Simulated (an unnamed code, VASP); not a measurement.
# ZnGa2O4: VASP beside the unnamed code

Aim: how closely do two programs agree when they are given the same cell, functional and k mesh? The cell is taken from a series of runs on this material, whose earlier steps may have relaxed or scaled it; both programs get it as it stands.

Main program and level: unnamed code; plane waves, with VASP 6.6.1 beside it; relaxation of cell and atoms at r2SCAN.

## (1) Starting point

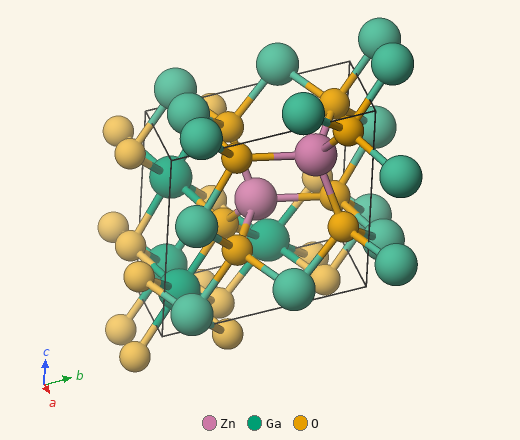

Start, viewed slightly off an axis; zinc pink, gallium teal, oxygen orange. Some periodic images of atoms are drawn too.

Structure file:

```cif
data_structure
_symmetry_space_group_name_H-M 'P 1'
_symmetry_Int_Tables_number 1
_cell_length_a 5.8990
_cell_length_b 5.8990
_cell_length_c 5.8990
_cell_angle_alpha 60.000
_cell_angle_beta 60.000
_cell_angle_gamma 60.000
_cell_volume 145.15
loop_
_atom_site_label
_atom_site_type_symbol
_atom_site_fract_x
_atom_site_fract_y
_atom_site_fract_z
_atom_site_occupancy
Zn1 Zn 0.50000 0.50000 0.50000 1
Zn2 Zn 0.75000 0.75000 0.75000 1
Ga3 Ga 0.12500 0.12500 0.62500 1
Ga4 Ga 0.12500 0.62500 0.12500 1
Ga5 Ga 0.62500 0.12500 0.12500 1
Ga6 Ga 0.12500 0.12500 0.12500 1
O7 O 0.88651 0.34048 0.88651 1
O8 O 0.36349 0.36349 0.90952 1
O9 O 0.36349 0.36349 0.36349 1
O10 O 0.90952 0.36349 0.36349 1
O11 O 0.88651 0.88651 0.88651 1
O12 O 0.34048 0.88651 0.88651 1
O13 O 0.36349 0.90952 0.36349 1
O14 O 0.88651 0.88651 0.34048 1
```

## (2) VASP: relaxation of cell and atoms, r2SCAN

The relaxed volume is the usual yardstick between codes: its relative difference is about their pressure difference at one cell divided by the bulk modulus.

Lines of VASP's logs that name or quote its potential files are left out.

INCAR reads:

```
SYSTEM = ZnGa2O4
PREC = Accurate
ENCUT = 660
EDIFF = 1E-07
NELM = 120
ISMEAR = 0
SIGMA = 0.02
LREAL = .FALSE.
ALGO = Normal
METAGGA = R2SCAN
LASPH = .TRUE.
NBANDS = 76
LORBIT = 11
LWAVE = .FALSE.
LCHARG = .FALSE.
ISIF = 3
IBRION = 2
NSW = 80
EDIFFG = -0.005
GGA_COMPAT = .FALSE.
NELMIN = 4
EFERMI = MIDGAP
LMIXTAU = .TRUE.
KPAR = 4
```

POSCAR reads:

```
ZnGa2O4
1.0
    0.0000000000      4.1711890000      4.1711890000
    4.1711890000      0.0000000000      4.1711890000
    4.1711890000      4.1711890000      0.0000000000
Zn Ga O
2 4 8
Direct
    0.5000000000      0.5000000000      0.5000000000
    0.7499999401      0.7499999401      0.7499999401
    0.1249999700      0.1249999700      0.6250000899
    0.1249999700      0.6250000899      0.1249999700
    0.6250000899      0.1249999700      0.1249999700
    0.1249999700      0.1249999700      0.1249999700
    0.8865055024      0.3404834928      0.8865055024
    0.3634944377      0.3634944377      0.9095164472
    0.3634944377      0.3634944377      0.3634944377
    0.9095164472      0.3634944377      0.3634944377
    0.8865055024      0.8865055024      0.8865055024
    0.3404834928      0.8865055024      0.8865055024
    0.3634944377      0.9095164472      0.3634944377
    0.8865055024      0.8865055024      0.3404834928
```

KPOINTS reads:

```
Automatic mesh
0
Gamma
4 4 4
0 0 0
```

The projector-augmented-wave data sets are Zn, Ga_d and O (PBE family, release 64).

Launch:

```console
$ mpirun -np 4 vasp_std
```

Numbers of over 12 decimals in the logs are rounded to 6 here.

What it wrote:

```text
[banner, memory and clock lines left out]
running    4 mpi-ranks, on    1 nodes
 distrk:  each k-point on    1 cores,    4 groups
 distr:  one band on    1 cores,    1 groups

 POSCAR found type information on POSCAR ZnGaO
 POSCAR found :  3 types and      14 ions
|                                                                             |
|               ----> ADVICE to this user running VASP <----                  |
|                                                                             |
|     You enforced a specific xc type in the INCAR file but a different       |
|     [... a line on the potential file left out ...]
|     I HOPE YOU KNOW WHAT YOU ARE DOING!                                     |
|                                                                             |

 LDA part: xc-table for (None), standard interpolation
 POSCAR, INCAR and KPOINTS ok, starting setup
 FFT: planning ... GRIDC
 FFT: planning ... GRID_SOFT
 FFT: planning ... GRID
 WAVECAR not read
 entering main loop
       N       E                     dE             d eps       ncg     rms          rms(c)
DAV:   1     0.206436850517E+04    0.20644E+04   -0.62772E+04  1368   0.344E+03
DAV:   2     0.386382415470E+03   -0.16780E+04   -0.15550E+04  1216   0.101E+03
DAV:   3    -0.118419528031E+03   -0.50480E+03   -0.48391E+03  1368   0.343E+02
DAV:   4    -0.173257708836E+03   -0.54838E+02   -0.53951E+02  1464   0.118E+02
DAV:   5    -0.175858537058E+03   -0.26008E+01   -0.25893E+01  1644   0.266E+01    0.204E+01
DAV:   6    -0.144851265719E+03    0.31007E+02   -0.21869E+01  1944   0.672E+01    0.104E+01
DAV:   7    -0.137463376020E+03    0.73879E+01   -0.12873E+01  1416   0.180E+01    0.665E+00
DAV:   8    -0.151428236669E+03   -0.13965E+02   -0.43812E+00  1512   0.295E+01    0.192E+00
DAV:   9    -0.136244629861E+03    0.15184E+02   -0.29343E+00  1652   0.276E+01    0.197E+00
DAV:  10    -0.139579239338E+03   -0.33346E+01   -0.20363E+00  1352   0.105E+01    0.485E-01
DAV:  11    -0.139598155036E+03   -0.18916E-01   -0.24977E-01  1588   0.296E+00    0.877E-01
DAV:  12    -0.139615128611E+03   -0.16974E-01   -0.16023E-02  1672   0.175E+00    0.437E-01
DAV:  13    -0.139615054534E+03    0.74078E-04   -0.43016E-02  1636   0.434E+00    0.845E-01
DAV:  14    -0.139594765769E+03    0.20289E-01   -0.24109E-02  1556   0.114E+00    0.102E+00
[...]
DAV:  32    -0.139642684058E+03    0.30936E-05   -0.46296E-05  1400   0.144E-01    0.371E-02
DAV:  33    -0.139642691679E+03   -0.76209E-05   -0.17581E-05  1512   0.550E-02    0.227E-02
DAV:  34    -0.139642687556E+03    0.41232E-05   -0.56041E-06  1444   0.288E-02    0.127E-02
DAV:  35    -0.139642691083E+03   -0.35269E-05   -0.45797E-06  1524   0.180E-02    0.648E-03
DAV:  36    -0.139642692860E+03   -0.17773E-05   -0.53317E-07  1088   0.166E-02    0.195E-03
DAV:  37    -0.139642694473E+03   -0.16122E-05   -0.91078E-07  1080   0.508E-03    0.474E-04
DAV:  38    -0.139642695014E+03   -0.54190E-06   -0.85126E-08   808   0.261E-03    0.489E-04
DAV:  39    -0.139642694938E+03    0.76472E-07   -0.25769E-08   648   0.118E-03
   1 F= -.13964269E+03 E0= -.13964269E+03  d E =-.139643E+03
 curvature:   0.00 expect dE= 0.000E+00 dE for cont linesearch  0.000E+00
 trial: gam= 0.00000 g(F)=  0.397E-04 g(S)=  0.511E-06 ort = 0.000E+00 (trialstep = 0.100E+01)
 search vector abs. value=  0.402E-04
 bond charge predicted
       N       E                     dE             d eps       ncg     rms          rms(c)
DAV:   1    -0.139642697159E+03   -0.21444E-05   -0.10911E-02  1248   0.429E-01    0.299E-02
DAV:   2    -0.139642696292E+03    0.86716E-06   -0.39242E-04  1584   0.925E-02    0.226E-02
DAV:   3    -0.139642690404E+03    0.58874E-05   -0.93682E-06  1564   0.295E-02    0.121E-02
DAV:   4    -0.139642683664E+03    0.67408E-05   -0.60246E-06  1360   0.182E-02    0.542E-03
DAV:   5    -0.139642684852E+03   -0.11881E-05   -0.16366E-06  1380   0.119E-02    0.128E-03
DAV:   6    -0.139642684935E+03   -0.83326E-07   -0.57334E-07  1308   0.461E-03
   2 F= -.13964268E+03 E0= -.13964268E+03  d E =0.100030E-04
 trial-energy change:    0.000010  1 .order   -0.000013   -0.000040    0.000014
 step:   0.7428(harm=  0.7428)  dis= 0.00021  next Energy=  -139.642710 (dE=-0.149E-04)
 reached required accuracy - stopping structural energy minimisation
```

From OUTCAR (step 2):

```text
ion  position               nearest neighbor table
   1  0.500  0.500  0.500-   8 1.97  10 1.97  13 1.97   9 1.97
   2  0.750  0.750  0.750-   7 1.97  12 1.97  14 1.97  11 1.97
   3  0.125  0.125  0.625-  11 1.99   7 1.99  12 1.99   9 1.99  10 1.99  13 1.99
   4  0.125  0.625  0.125-  11 1.99  12 1.99  14 1.99   9 1.99  10 1.99   8 1.99
   5  0.625  0.125  0.125-  11 1.99   7 1.99  14 1.99   9 1.99  13 1.99   8 1.99
   6  0.125  0.125  0.125-   7 1.99  12 1.99  14 1.99   8 1.99  13 1.99  10 1.99
   7  0.887  0.340  0.887-   2 1.97   6 1.99   5 1.99   3 1.99
   8  0.363  0.363  0.910-   1 1.97   6 1.99   5 1.99   4 1.99
   9  0.363  0.363  0.363-   1 1.97   3 1.99   4 1.99   5 1.99
  10  0.910  0.363  0.363-   1 1.97   6 1.99   4 1.99   3 1.99
  11  0.887  0.887  0.887-   2 1.97   3 1.99   4 1.99   5 1.99
  12  0.340  0.887  0.887-   2 1.97   6 1.99   4 1.99   3 1.99
  13  0.363  0.910  0.363-   1 1.97   6 1.99   5 1.99   3 1.99
  14  0.887  0.887  0.340-   2 1.97   6 1.99   5 1.99   4 1.99

  LATTYP: Found a face centered cubic cell.
 ALAT       =     8.3423780000

 Subroutine GETGRP returns: Found 48 space group operations
 (whereof 24 operations were pure point group operations)

The static configuration has the point symmetry T_d .
 The point group associated with its full space group is O_h .

 Found      8 irreducible k-points:

   k-points           NKPTS =      8   k-points in BZ     NKDIM =      8   number of bands    NBANDS=     76

   dimension x,y,z NGX =    50 NGY =   50 NGZ =   50
   dimension x,y,z NGXF=   100 NGYF=  100 NGZF=  100

   ENCUT  =  660.0 eV  48.51 Ry    6.96 a.u.  12.36 12.36 12.36*2*pi/ulx,y,z

   NELECT =     124.0000    total number of electrons

 k-points in reciprocal lattice and weights: Automatic mesh
   0.00000000  0.00000000  0.00000000       0.016
   0.25000000  0.00000000  0.00000000       0.125
   0.50000000  0.00000000  0.00000000       0.062
   0.25000000  0.25000000  0.00000000       0.094
   0.50000000  0.25000000  0.00000000       0.375
  -0.25000000  0.25000000  0.00000000       0.188
   0.50000000  0.50000000  0.00000000       0.047
  -0.25000000  0.50000000  0.25000000       0.094

 average (electrostatic) potential at core
       1 -38.6967       2 -38.6967       3 -69.6616       4 -69.6616       5 -69.6616
       6 -69.6617       7 -74.2522       8 -74.2522       9 -74.2522      10 -74.2522
      11 -74.2522      12 -74.2522      13 -74.2522      14 -74.2522

 E-fermi :   4.3385

 k-point     1 :       0.0000    0.0000    0.0000
  band No.  band energies     occupation
    ...
     58       2.5066      2.00000
     59       2.5066      2.00000
     60       2.5575      2.00000
     61       2.5575      2.00000
     62       2.5575      2.00000
     63       5.9364      0.00000
     64       9.5096      0.00000
     65       9.5096      0.00000
     66       9.5096      0.00000
     67      10.0623      0.00000
    ...

 k-point     2 :       0.2500    0.0000    0.0000
  band No.  band energies     occupation
    ...
     58       2.2634      2.00000
     59       2.4863      2.00000
     60       2.4863      2.00000
     61       2.6409      2.00000
     62       2.6409      2.00000
     63       7.0782      0.00000
     64       9.8857      0.00000
     65      10.1242      0.00000
     66      10.1242      0.00000
     67      10.2962      0.00000
    ...

 k-point     3 :       0.5000    0.0000    0.0000
  band No.  band energies     occupation
    ...
     58       2.0807      2.00000
     59       2.4657      2.00000
     60       2.4657      2.00000
     61       2.6744      2.00000
     62       2.6744      2.00000
     63       8.7729      0.00000
     64       8.9766      0.00000
     65      10.6723      0.00000
     66      11.1277      0.00000
     67      11.1277      0.00000
    ...

  Total        0.0106811      0.0106811      0.0106811      0.0000000      0.0000000      0.0000000
  in kB        0.1178923      0.1178923      0.1178923      0.0000000      0.0000000      0.0000000
  external PRESSURE =       0.1178923 kB  Pullay stress =       0.0000000 kB

  energy-cutoff  :      660.00
  volume of cell :      145.16
      direct lattice vectors                 reciprocal lattice vectors
     0.000000000  4.171290096  4.171290096    -0.119866993  0.119866993  0.119866993
     4.171290096  0.000000000  4.171290096     0.119866993 -0.119866993  0.119866993
     4.171290096  4.171290096  0.000000000     0.119866993  0.119866993 -0.119866993

 POSITION                                       TOTAL-FORCE (eV/Angst)
 -----------------------------------------------------------------------------------
      4.17129      4.17129      4.17129        -0.000000     -0.000000     -0.000000
      6.25693      6.25693      6.25693        -0.000000     -0.000000     -0.000000
      3.12847      3.12847      1.04282        -0.000000     -0.000000     -0.000000
      3.12847      1.04282      3.12847        -0.000000     -0.000000     -0.000000
      1.04282      3.12847      3.12847        -0.000000     -0.000000     -0.000000
      1.04282      1.04282      1.04282        -0.000000     -0.000000     -0.000000
      5.11784      7.39603      5.11784         0.002167     -0.002167      0.002167
      5.31038      5.31038      3.03220        -0.002167     -0.002167      0.002167
      3.03220      3.03220      3.03220         0.002167      0.002167      0.002167
      3.03220      5.31038      5.31038         0.002167     -0.002167     -0.002167
      7.39603      7.39603      7.39603        -0.002167     -0.002167     -0.002167
      7.39603      5.11784      5.11784        -0.002167      0.002167      0.002167
      5.31038      3.03220      5.31038        -0.002167      0.002167     -0.002167
      5.11784      5.11784      7.39603         0.002167      0.002167     -0.002167
 -----------------------------------------------------------------------------------
    total drift:                               -0.000319     -0.000319     -0.000490

  FREE ENERGIE OF THE ION-ELECTRON SYSTEM (eV)
  ---------------------------------------------------
  free  energy   TOTEN  =      -139.6426849350 eV

  energy  without entropy=     -139.6426849350  energy(sigma->0) =     -139.64268493

 reached required accuracy - stopping structural energy minimisation

 total charge
# of ion       s       p       d       tot
------------------------------------------
    1        0.417   0.467   9.916  10.800
    2        0.417   0.467   9.916  10.800
    3        0.633   0.714  10.272  11.619
    4        0.633   0.714  10.272  11.619
    5        0.633   0.714  10.272  11.619
    6        0.633   0.714  10.272  11.619
    7        1.556   3.535   0.000   5.090
    8        1.556   3.535   0.000   5.090
    9        1.556   3.535   0.000   5.090
   10        1.556   3.535   0.000   5.090
   11        1.556   3.535   0.000   5.090
   12        1.556   3.535   0.000   5.090
   13        1.556   3.535   0.000   5.090
   14        1.556   3.535   0.000   5.090
--------------------------------------------------
tot         15.811  32.067  60.920 108.798

[... 3 further parts left out ...]
```

(Continued in part 2 of 2.)

[Lines on the potential files, build, host, timing and source positions are cut from VASP's logs without a mark.]

[Logs are printed without paths, hosts, clocks, repeated set-up lines and the standing remarks that a program may print on its own settings, such as how far it seeks lower states.]

[Hosts, paths, dates, database ids (printed as entryN), source tags and the programs' standing remarks are cut or masked in the printed files.]
